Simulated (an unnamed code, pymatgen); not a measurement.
# Lattice constants of ZnWO₄: measured and computed

ZnWO₄, monoclinic, space group P2/c (No. 13), with a = 4.699 Å, b = 5.729 Å, c = 4.937 Å and β = 90.6°, as measured (doi:10.3891/acta.chem.scand.53-1103). The cell and the atoms were relaxed at zero pressure with three functionals in the unnamed code.

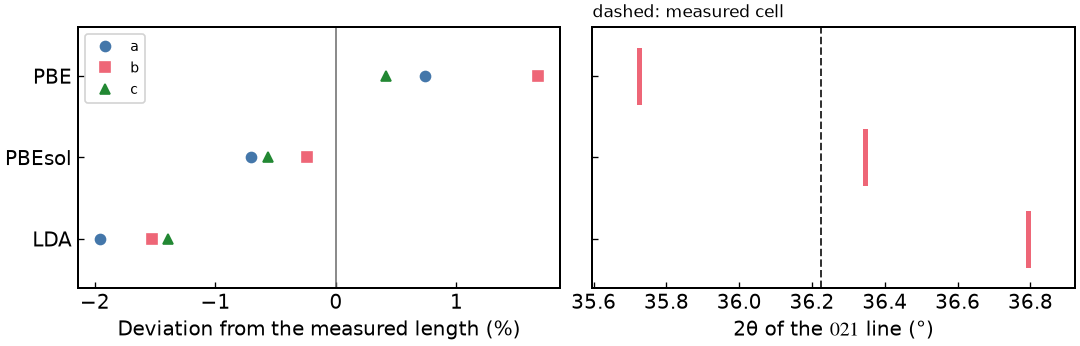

PBEsol comes closest to the measured volume (−1.5 %); LDA gives the smallest cell (−4.8 %) and PBE the largest (+2.8 %). LDA, PBEsol and PBE follow in their usual order: LDA binds most strongly, PBE least. In a powder pattern that matters: with Cu Kα₁ radiation (1.5406 Å) the (021) line stands at 36.23° for the measured cell and between 35.73° and 36.79° for the computed ones. The computed cells leave out thermal expansion and zero-point motion, which usually make a real cell slightly larger; it was measured at 293 K.

| functional | a (Å) | b (Å) | c (Å) | volume (%) |
| --- | --- | --- | --- | --- |
| measured | 4.699 | 5.729 | 4.937 |  |
| LDA | 4.607 | 5.642 | 4.868 | −4.8 |
| PBEsol | 4.666 | 5.716 | 4.909 | −1.5 |
| PBE | 4.733 | 5.826 | 4.957 | +2.8 |

Wall times of the underlying runs (ZnWO4), all on 4 threads of Arm Neoverse V2, shared host:

| program | run | level | atoms | k-mesh | cutoff | wall time |
| --- | --- | --- | --- | --- | --- | --- |
| pymatgen | X-ray powder pattern | – | – | – | – | 1.7 s |
| unnamed code | cell relaxation | PBEsol | 12 | 6×5×6 | 420 eV | 86 s |
| unnamed code | cell relaxation | LDA | 12 | 6×5×6 | 420 eV | 84 s |
| unnamed code | cell relaxation | PBE | 12 | 6×5×6 | 420 eV | 80 s |
